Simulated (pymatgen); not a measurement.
# Simulated X-ray powder pattern of CdH₂O₂

CdH₂O₂ is trigonal, space group P3̄m1 (No. 164). The X-ray powder pattern was calculated from the crystal structure from 2° to 19° for X-rays of 0.4592 Å (kinematic theory, neutral, spherical atoms, B factors of 0.9 to 1.9 Å²). Lines under 1 % of the strongest are left out.

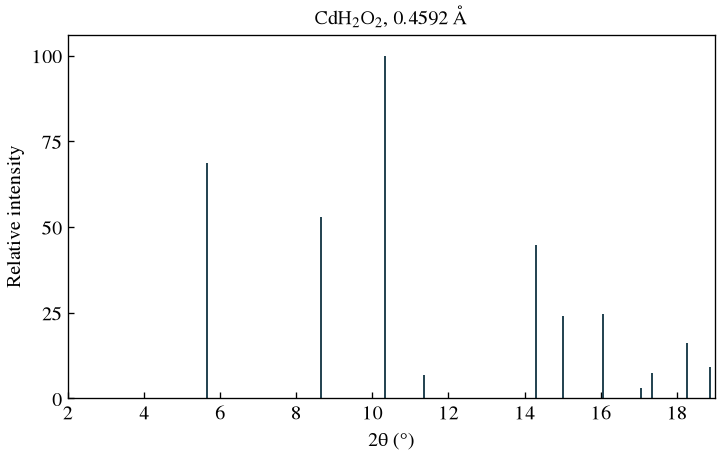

**Where would the line at 8.65° stand with Cr Kα radiation (2.291 Å)?** The spacing stays at 3.045 Å, so sin θ = 2.291 / (2 × 3.045) = 0.3763 and 2θ = 44.2°.

**How many lines reach a fifth of the strongest?** Six: at 5.7°, 8.7°, 10.3°, 14.3°, 15.0° and 16.1°.

**(100) stands at 8.65° and (001) at 5.67°. What are a and c of this trigonal cell?** (100) gives a = d√(4(h² + hk + k²)/3) = 3.045 × 1.155 = 3.52 Å; (001) gives c = d = 4.643 Å.

**Which spacing of lattice planes gives the strongest line?** d = λ / (2 sin θ) = 0.4592 / (2 × sin 5.175°) = 2.546 Å; the planes are (011).

The run (pymatgen, X-ray powder pattern, CdH2O2) took 1.2 s on 1 thread of Arm Neoverse V2, shared host.
